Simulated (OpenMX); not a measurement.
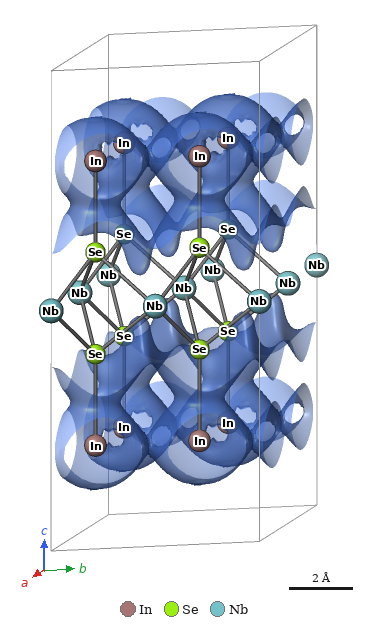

NbIn₂Se₂ (slab). Isosurface of the valence electron density at 0.1 e/Å³ (blue), seen slightly off an axis. Sticks mark near contacts.

Not relaxed (largest force 0.4 eV/Å).

Level of theory: Kohn-Sham DFT of a periodic cell, PBE, OpenMX 2013 PBE set (OpenMX).

```cif
data_structure
_symmetry_space_group_name_H-M 'P 1'
_symmetry_Int_Tables_number 1
_cell_length_a 3.4598
_cell_length_b 3.4598
_cell_length_c 24.3076
_cell_angle_alpha 90.000
_cell_angle_beta 90.000
_cell_angle_gamma 120.000
_cell_volume 251.99
loop_
_atom_site_label
_atom_site_type_symbol
_atom_site_fract_x
_atom_site_fract_y
_atom_site_fract_z
_atom_site_occupancy
In1 In 0.66667 0.33333 0.30855 1
Se1 Se 0.66667 0.33333 0.43145 1
Nb1 Nb 0.00000 0.00000 0.50000 1
Se2 Se 0.66667 0.33333 0.56855 1
In2 In 0.66667 0.33333 0.69145 1
```

What does this surface tell about the bonding?

At this value the density is joined into sheets; it holds about 95 % of the electrons treated as valence. It bridges the sampled Nb–Se (2.60 Å) and In–Se (2.99 Å) contacts, where the density stays above the isovalue. On the grid the lowest density along these lines, outside the cores, is 0.41 e/Å³ (Nb–Se, 2.60 Å) and 0.12 e/Å³ (In–Se, 2.99 Å).

The PBE single point behind this (5 atoms in its input) took 9.7 min of wall time on one thread of Intel Xeon at 2.5 GHz (Skylake/Cascade Lake). Command: `openmx NbIn2Se2.dat -nt 1 > NbIn2Se2.std`. The host was shared, so the time is rough.
